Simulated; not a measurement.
Single-point calculation of IrRu

The run: single-point calculation of IrRu (P-6m2, 2 atoms in the cell). Method and program: DFT r2SCAN, spin-orbit coupling, plane waves, PAW.

The structure derives from a Materials Project entry. It belongs to a series of runs on one base structure; here: volume × 1.05, atoms carried along. Figures and captions count atoms from 1; the log counts them from 0 in places.

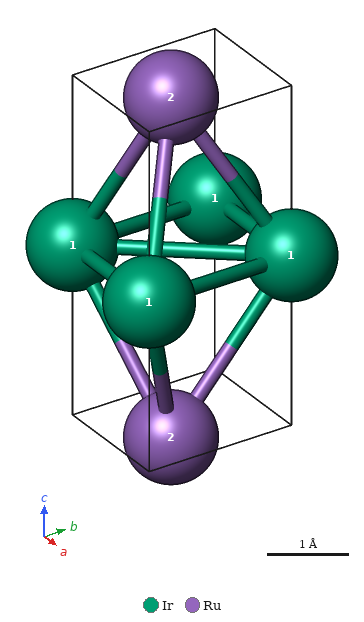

Figure 1. The input geometry (ball-and-stick view of the cell of the calculation, seen slightly off an axis; atoms are numbered from 1 in the order of the input). An atom can appear more than once, as a periodic image. Near neighbours in the periodic cell (some may lie outside the picture): Ir has 6 Ir at 2.77 Å and 6 Ru at 2.72 Å; Ru has 6 Ir at 2.72 Å and 6 Ru at 2.77 Å.

## Input file
```yaml
crystal:
  lattice:
    - [2.7695881772, 0.0, 0.0]
    - [-1.3847940886, 2.3985337194, 0.0]
    - [0.0, 0.0, 4.4017028907]
  atoms:
    - { symbol: Ir, position: [0.0, 0.0, 0.5] }
    - { symbol: Ru, position: [0.6666666667, 0.3333333333, 0.0] }
basis:
  ecutwfc: 500
  ecutrho_ratio: 4
kpoints:
  mp_grid: { grid: [8, 8, 4] }
hamiltonian:
  xc: r2scan
scf:
  occupations: { method: gaussian, width: 0.05 }
output:
  forces: true
  stress: true
  eigenvalues: true
  populations: true
  topological_invariants: true
magnetization:
  noncollinear: true
  spin_orbit: true
```

Run as:
```bash
dft run input.yaml --threads 4 --pin off --max-ram 9216MiB --backend cpu --events-out ev --progress --plain --runs-dir out
```

## Log
```
band count auto-derived: 50 (N_el = 33.0; filled up to band 33; 42 without output.topological_invariants, output.pair_interaction, output.eigenstates.de_dk, output.active_space.bands or, under a hybrid functional, output.transmission)
Engine: dft, aarch64-unknown-linux-gnu
Pseudopotentials: kind: paw_fr
Pseudopotential: Ir, paw_fr, valence charge 17, recommended cutoff 500 eV (meta_gga), Ir.paw#standard-fr
Pseudopotential: Ru, paw_fr, valence charge 16, recommended cutoff 500 eV (meta_gga), Ru.paw#standard-fr
Functional definition: r2SCAN
  parameter k0 = 0.174
  parameter k1 = 0.065
  parameter a1 = 4.9479
  exchange = r2scan_x(k0 = k0, k1 = k1, a1 = a1)
  correlation = r2scan_c
non-collinear run that drives no moment, with spin-orbit: no starting moment large enough to seed its density (crystal.atoms[].spin), no starting occupations that ask for one, no magnetisation constraint and no magnetic field, so the semilocal B_xc is pinned to zero
Crystal: 2 atoms, lattice volume = 29.240 Å³
Basis set: ecut = 500 eV, 725 PW (Γ), exchange–correlation on 96×96×144 points (64 copies of the dense FFT grid, shifted against one another)
Bands: 50, of which v1, the nominal top of the filled ones, is band 33 counted from 1 (32 counted from 0)
Symmetry: 12 space group operations + 12 with time reversal
Magnetic group: BNS 187.210 (UNI 1440), of the structure as read, at distance tolerance 3.1e-5 Å
k-points: 30 of 256 (time reversal used)
Projection manifold: j_resolved (fully-relativistic pseudo-atomic orbitals)
Non-local potential: Ir, projectors of the file, l = 0: 3, l = 1: 4, l = 2: 4, l = 3: 2
Non-local potential: Ru, projectors of the file, l = 0: 3, l = 1: 4, l = 2: 4, l = 3: 2
PAW form: soft (Blöchl's): semilocal exchange-correlation on the pseudo side does not see the compensation charge
PAW frozen core: Ir, regenerated for the run's functional (the file was generated under x = pbe(κ = 0.804, μ = 0.2195149727645171), c = pbe(β = 0.06672455060314922))
PAW frozen core: Ru, regenerated for the run's functional (the file was generated under x = pbe(κ = 0.804, μ = 0.2195149727645171), c = pbe(β = 0.06672455060314922))
PAW one-centre angular grid: Ir, 590 points (default); XC on 160 Gauss nodes
PAW one-centre angular grid: Ru, 590 points (default); XC on 224 Gauss nodes
Initial density: superposition of atomic densities (chi_scale 0.1, normalization cell)
Initial wavefunctions: pseudopotential atomic-orbital guess
Functional: x = r2scan, c = r2scan; τ floored in thin density (d = 2e-4 eV/Å³)
SCF iter   1: F=—  HF=-17809.236151 eV  |F-HF|=—  |Δ(HF+E_count)|=         —  Δρ=1.33e-1  dr2=8.95e0  dr2_τ=1.21e-1  dr2_m=0.00e0 (ungated)  ethr=3.10e-3  |M|=0.00e0 ∫|m|=0.00e0 μB  |m|>n=0.0e0 m-floor=0.0e0 τ_xc=0.0e0  β_m=0.30  ⟨swp⟩=6.3  Hψ=6635  notcnv=0  defer=102
preconditioner: auto → none  [metal: Δε(μ)=0.032 eV  Ē_g=12.994 eV  σ=0.050 eV  W_gap=0.35  n_scr=8 (ndim 8)  ℏωp=28.3 eV  f_vac=0.000  D(μ)=2.06/eV (n_scr^D=22)  sad-step TF]
SCF iter   2: F=—  HF=-17808.184758 eV  |F-HF|=—  |Δ(HF+E_count)|=    1.05e0  Δρ=5.34e-2  dr2=9.80e-1  dr2_τ=4.86e-2  dr2_m=0.00e0 (ungated)  ethr=3.10e-3  |M|=0.00e0 ∫|m|=0.00e0 μB  |m|>n=0.0e0 m-floor=0.0e0 τ_xc=0.0e0  β_m=0.37  ⟨swp⟩=2.7  Hψ=2522  notcnv=0  defer=316
SCF iter   3: F=—  HF=-17808.115793 eV  |F-HF|=—  |Δ(HF+E_count)|=   6.90e-2  Δρ=2.62e-2  dr2=3.94e-1  dr2_τ=1.38e-2  dr2_m=0.00e0 (ungated)  ethr=2.97e-3  |M|=0.00e0 ∫|m|=0.00e0 μB  |m|>n=0.0e0 m-floor=0.0e0 τ_xc=0.0e0  β_m=0.36  ⟨swp⟩=2.5  Hψ=2046  notcnv=0  defer=316
SCF iter   4: F=—  HF=-17808.117987 eV  |F-HF|=—  |Δ(HF+E_count)|=   2.19e-3  Δρ=2.06e-2  dr2=1.98e-1  dr2_τ=3.60e-3  dr2_m=0.00e0 (ungated)  ethr=1.19e-3  |M|=0.00e0 ∫|m|=0.00e0 μB  |m|>n=0.0e0 m-floor=0.0e0 τ_xc=0.0e0  β_m=0.40  ⟨swp⟩=2.1  Hψ=1516  notcnv=0  defer=312
SCF iter   5: F=—  HF=-17808.118313 eV  |F-HF|=—  |Δ(HF+E_count)|=   3.26e-4  Δρ=6.69e-3  dr2=2.39e-2  dr2_τ=1.05e-3  dr2_m=0.00e0 (ungated)  ethr=5.99e-4  |M|=0.00e0 ∫|m|=0.00e0 μB  |m|>n=0.0e0 m-floor=0.0e0 τ_xc=0.0e0  β_m=0.37  ⟨swp⟩=1.9  Hψ=1774  notcnv=0  defer=312
SCF iter   6: F=—  HF=-17808.119859 eV  |F-HF|=—  |Δ(HF+E_count)|=   1.55e-3  Δρ=4.87e-3  dr2=1.60e-2  dr2_τ=6.90e-5  dr2_m=0.00e0 (ungated)  ethr=7.24e-5  |M|=0.00e0 ∫|m|=0.00e0 μB  |m|>n=0.0e0 m-floor=0.0e0 τ_xc=0.0e0  β_m=0.48  ⟨swp⟩=1.0  Hψ=1220  notcnv=0  defer=316
SCF iter   7: F=—  HF=-17808.119526 eV  |F-HF|=—  |Δ(HF+E_count)|=   3.33e-4  Δρ=1.10e-3  dr2=8.21e-4  dr2_τ=1.72e-6  dr2_m=0.00e0 (ungated)  ethr=4.86e-5  |M|=0.00e0 ∫|m|=0.00e0 μB  |m|>n=0.0e0 m-floor=0.0e0 τ_xc=0.0e0  β_m=0.49  ⟨swp⟩=1.0  Hψ=1184  notcnv=0  defer=316
SCF iter   8: F=—  HF=-17808.119554 eV  |F-HF|=—  |Δ(HF+E_count)|=   2.82e-5  Δρ=2.94e-4  dr2=6.53e-5  dr2_τ=4.12e-7  dr2_m=0.00e0 (ungated)  ethr=2.49e-6  |M|=0.00e0 ∫|m|=0.00e0 μB  |m|>n=0.0e0 m-floor=0.0e0 τ_xc=0.0e0  β_m=0.75  ⟨swp⟩=1.1  Hψ=1207  notcnv=0  defer=312
SCF iter   9: F=—  HF=-17808.119550 eV  |F-HF|=—  |Δ(HF+E_count)|=   4.26e-6  Δρ=8.21e-5  dr2=3.04e-6  dr2_τ=3.92e-8  dr2_m=0.00e0 (ungated)  ethr=1.98e-7  |M|=0.00e0 ∫|m|=0.00e0 μB  |m|>n=0.0e0 m-floor=0.0e0 τ_xc=0.0e0  β_m=0.69  ⟨swp⟩=1.4  Hψ=1261  notcnv=0  defer=312
SCF iter  10: F=-17808.119550 eV  HF=-17808.119550 eV  |F-HF|=1.00e-8  |Δ(HF+E_count)|=   3.09e-8  Δρ=1.16e-5  dr2=1.36e-8  dr2_τ=9.01e-10  dr2_m=0.00e0 (ungated)  ethr=3.03e-10  |M|=0.00e0 ∫|m|=0.00e0 μB  |m|>n=0.0e0 m-floor=0.0e0 τ_xc=0.0e0  ⟨swp⟩=9.4  Hψ=7760  notcnv=0
Converged-ψ floor refinement (derivative, response, wavefunction or occupation consumer): ⟨swp⟩=6.2  Hψ=10174  notcnv=0
SCF 1 converged in 10 iterations: F = -17808.119550 eV  dr2 = 1.36e-8
  greatest PAW one-centre occupation: 1.000 electrons in one spin orbital (limit 2), on the Ir atom at site 0 (counted from 0), in its partial waves of l = 0
```

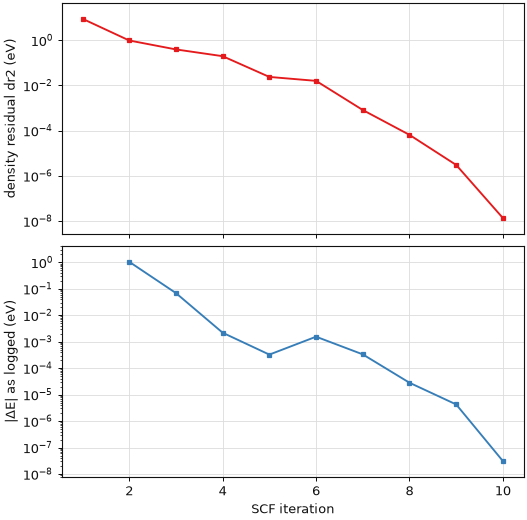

Figure 2. Convergence of the self-consistent field: density residual dr2 and size of the energy change against the SCF iteration. The residual falls at every step.

```
NSCF: frozen V_eff on 40 k-points
SCF converged after 10 iterations
Magnetization: |M| = 0.0000 μB,  M = (+0.0000, +0.0000, +0.0000) μB
Absolute magnetization: 0.0000 μB (∫|m|)
  site 0: m = (+0.0000, +0.0000, +0.0000) μB, |m| = 0.0000 μB  (R = 1.12 Å)
  site 1: m = (+0.0000, +0.0000, +0.0000) μB, |m| = 0.0000 μB  (R = 1.12 Å)
Free energy (F): -17808.119550 eV
Harris-Foulkes:  -17808.119550 eV  (|F-HF|=1.00e-8)
Internal energy: -17808.114871 eV  (E = F + TS)
E sigma→0 (E₀):  -17808.117210 eV
Entropy (-TS):   -0.004679 eV (-2.340 meV/atom)
Fermi energy:    23.068228 eV
--- Per-component energies (eV) ---
  E_band       = -220.709448
  E_kinetic    = 1132.101629
  E_local      = -2438.325698  (includes V_loc(G=0)·N_el)
  E_nonlocal   = 408.221281
  E_hartree    = 850.141740
  E_xc         = -437.782821
  E_vxc        = -597.760724  (∫ρ·V_xc dr)
  E_paw        = -12690.173234  (= ΣΔE_a)
  E_vpaw       = -464.590310  (= ΣTr[D̂ρ^β])
  E_aug_tail   = 0.000074  (compensation charges beyond the density's cutoff)
  E_vtau       = 39.359210  (kinetic-family band-sum trace: ∫τ·v_τ [+ j·A + Jᵃ·Aᵃ] dr)
  E_ewald      = -4631.653316
  E_core_change = -0.644526  (= ΣΔE_core)
  E_smearing   = -0.004679  (= −TS)
  E_closure    = -0.000000  (closes the sum)
  Σ components = -17808.119550   (vs F -17808.119550, Δ=0.00e0)
--- Forces (eV/Å), atoms counted from 1 ---
  atom   1  Ir    -0.00000000    -0.00000000     0.00000000
  atom   2  Ru     0.00000000     0.00000000     0.00000000
  max |Σ_I F_I| component: 3.70e-17 eV/Å
--- Stress (GPa, compression-positive) ---
      -16.360598      -0.000000       0.000000
        0.000000     -16.360598       0.000000
        0.000000       0.000000     -16.288475
  P = ⅓ Tr σ = -16.3366 GPa (-163.366 kbar)
--- Band table (eV; the first three rows and the last of 30) ---
  k-point 0: bands = ["-71.5939", "-71.5939", "-52.2163", "-52.2163", "-37.6560", "-37.6560", "-24.3622", "-24.3622", "-24.0441", "-24.0441", "-23.4827", "-23.4827", "-20.2498", "-20.2498", "-19.9886", "-19.9886", "13.1025", "13.1025", "16.1475", "16.1475", "19.0723", "19.0723", "19.9114", "19.9114", "20.0531", "20.0531", "20.6211", "20.6211", "20.9927", "20.9927", "21.0368", "21.0368", "21.3554", "21.3554", "23.2935", "23.2935", "23.5661", "23.5661", "23.9398", "23.9398", "31.8068", "31.8068", "37.9078", "37.9078", "40.3011", "40.3011", "41.0415", "41.0415", "44.3354", "44.3354"]
  k-point 1: bands = ["-71.5938", "-71.5938", "-52.2167", "-52.2167", "-37.6551", "-37.6551", "-24.3265", "-24.3265", "-24.0435", "-24.0435", "-23.5087", "-23.5087", "-20.2709", "-20.2709", "-19.9895", "-19.9895", "13.6666", "13.6666", "16.3728", "16.3728", "18.8739", "19.0108", "19.5560", "19.5560", "19.8742", "19.8742", "20.1887", "20.3798", "20.5041", "20.5041", "21.4115", "21.4115", "21.8551", "21.8551", "22.0009", "22.0933", "23.5951", "23.5951", "23.7623", "23.9275", "34.5928", "34.5928", "37.1792", "37.1792", "39.5454", "39.5454", "42.0401", "42.0401", "42.8978", "42.8978"]
  k-point 2: bands = ["-71.5938", "-71.5938", "-52.2171", "-52.2171", "-37.6542", "-37.6542", "-24.2879", "-24.2879", "-24.0430", "-24.0430", "-23.5376", "-23.5376", "-20.2920", "-20.2920", "-19.9904", "-19.9904", "14.4257", "14.4257", "16.7008", "16.7008", "18.8473", "18.8473", "19.0287", "19.0287", "19.7129", "19.7129", "19.9167", "19.9167", "20.0293", "20.0293", "20.1495", "20.1495", "22.7941", "22.7941", "23.0774", "23.0774", "23.2182", "23.2182", "23.2856", "23.2856", "37.2902", "37.2902", "37.4621", "37.4621", "39.8663", "39.8663", "40.2957", "40.2957", "43.1760", "43.1760"]
  k-point 29: bands = ["-71.5517", "-71.5517", "-52.1214", "-52.1214", "-37.7740", "-37.7725", "-24.5598", "-24.5405", "-24.4242", "-24.3664", "-23.7120", "-23.6454", "-20.4763", "-20.4617", "-20.3516", "-20.3379", "17.0684", "17.1533", "17.3605", "17.4579", "18.1009", "18.1057", "18.6657", "18.6726", "19.2738", "19.4820", "19.9780", "19.9947", "21.1409", "21.5744", "21.5903", "21.8142", "23.6016", "23.7499", "24.0235", "24.0243", "29.1609", "29.2560", "29.7615", "29.7924", "31.0263", "31.0680", "33.5099", "33.6201", "34.1242", "34.3625", "35.2781", "35.3927", "41.7217", "41.7772"]
--- Löwdin populations: 2 sites ---
  site symbol       q [e]
     0     Ir     16.6937
     1     Ru     16.0048
  spilling = 0.009134 (of n_electrons = 33.000000)
--- Topological invariants of the lowest 33 bands, as many as the electrons (of this functional, at the state reached) ---
  no Z2 indices: the filled and the empty bands touch
  bands 33 and 34 are not found separated in these cells of the mesh, within one of each symmetry-equivalent set of those that the search began with, neighbours on one line: 40
    smallest gap kept 0 eV, known to 5.2e-4 eV, at k = (0.3750, 0.6250, 0.0000) in reciprocal vectors, cells: 40
  smallest direct gap kept (no minimum is searched for): 0 eV, known to 5.2e-4 eV, at k = (0.0000, 0.0000, -0.5000) in reciprocal vectors
  plane       ν
  k1 = 0      –   in a cell that reaches it, or an image of one, bands 33 and 34 touch: smallest gap kept 0 eV, known to 5.2e-4 eV, at k = (0.0000, 0.0000, 0.5000) in reciprocal vectors
  k1 = 1/2    –   in a cell that reaches it, or an image of one, bands 33 and 34 touch: smallest gap kept 0 eV, known to 5.2e-4 eV, at k = (0.0000, 0.6250, 0.0000) in reciprocal vectors
  k2 = 0      –   in a cell that reaches it, or an image of one, bands 33 and 34 touch: smallest gap kept 0 eV, known to 5.2e-4 eV, at k = (0.0000, 0.0000, 0.5000) in reciprocal vectors
  k2 = 1/2    –   in a cell that reaches it, or an image of one, bands 33 and 34 touch: smallest gap kept 0 eV, known to 5.2e-4 eV, at k = (0.0000, 0.6250, 0.0000) in reciprocal vectors
  k3 = 0      –   in a cell that reaches it, or an image of one, bands 33 and 34 touch: smallest gap kept 0 eV, known to 5.2e-4 eV, at k = (0.0000, 0.3750, 0.0000) in reciprocal vectors
  k3 = 1/2    –   in a cell that reaches it, or an image of one, bands 33 and 34 touch: smallest gap kept 0 eV, known to 5.2e-4 eV, at k = (0.0000, 0.0000, 0.5000) in reciprocal vectors
```

## File populations.tsv
```
# site	symbol	l	j	q
# orbitals = lowdin
# n_electrons = 33.000000
# spilling = 0.009134
0	Ir	0_5S	0.5	1.986491
0	Ir	0_6S	0.5	0.925121
0	Ir	1_5P	0.5	1.999194
0	Ir	1_5P	1.5	3.996796
0	Ir	2_5D	1.5	3.365390
0	Ir	2_5D	2.5	4.420730
1	Ru	0_4S	0.5	1.970174
1	Ru	0_5S	0.5	0.838668
1	Ru	1_4P	0.5	1.998948
1	Ru	1_4P	1.5	3.996874
1	Ru	2_4D	1.5	2.918408
1	Ru	2_4D	2.5	4.281767
```

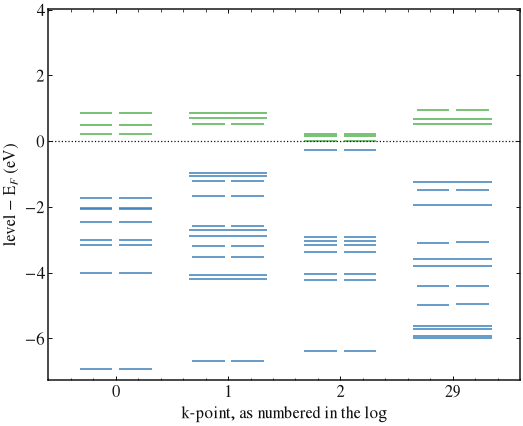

Figure 3. Kohn–Sham levels near the Fermi level (dotted) at the few k-points that the log prints; levels within 0.02 eV of each other stand side by side. The system is metallic on the full mesh.

## Key numbers

```json
{"quantity": "outcome", "value": "converged"}
{"quantity": "space group (tolerance 0.01 Å)", "value": "P-6m2 (187)"}
{"quantity": "electrons treated", "value": "33"}
{"quantity": "free energy", "value": "−17808.1196 eV"}
{"quantity": "Fermi energy", "value": "23.068 eV"}
{"quantity": "gap on the k-point mesh", "value": "none (metallic)"}
{"quantity": "net moment of the cell", "value": "0.00 μB"}
{"quantity": "integrated absolute moment", "value": "0.00 μB"}
{"quantity": "pressure", "value": "−16.34 GPa"}
{"quantity": "largest force (length of the vector)", "value": "under 0.001 eV/Å"}
{"quantity": "hardware", "value": "4 threads of Arm Neoverse V1, 24 GiB of memory available, shared host"}
{"quantity": "wall time", "value": "5.5 min (CPU time 21 min)"}
{"quantity": "peak memory", "value": "0.89 GiB"}
```

## Notes

The cell is under a tension of 16.3 GPa at this level, so it is not at its equilibrium volume.
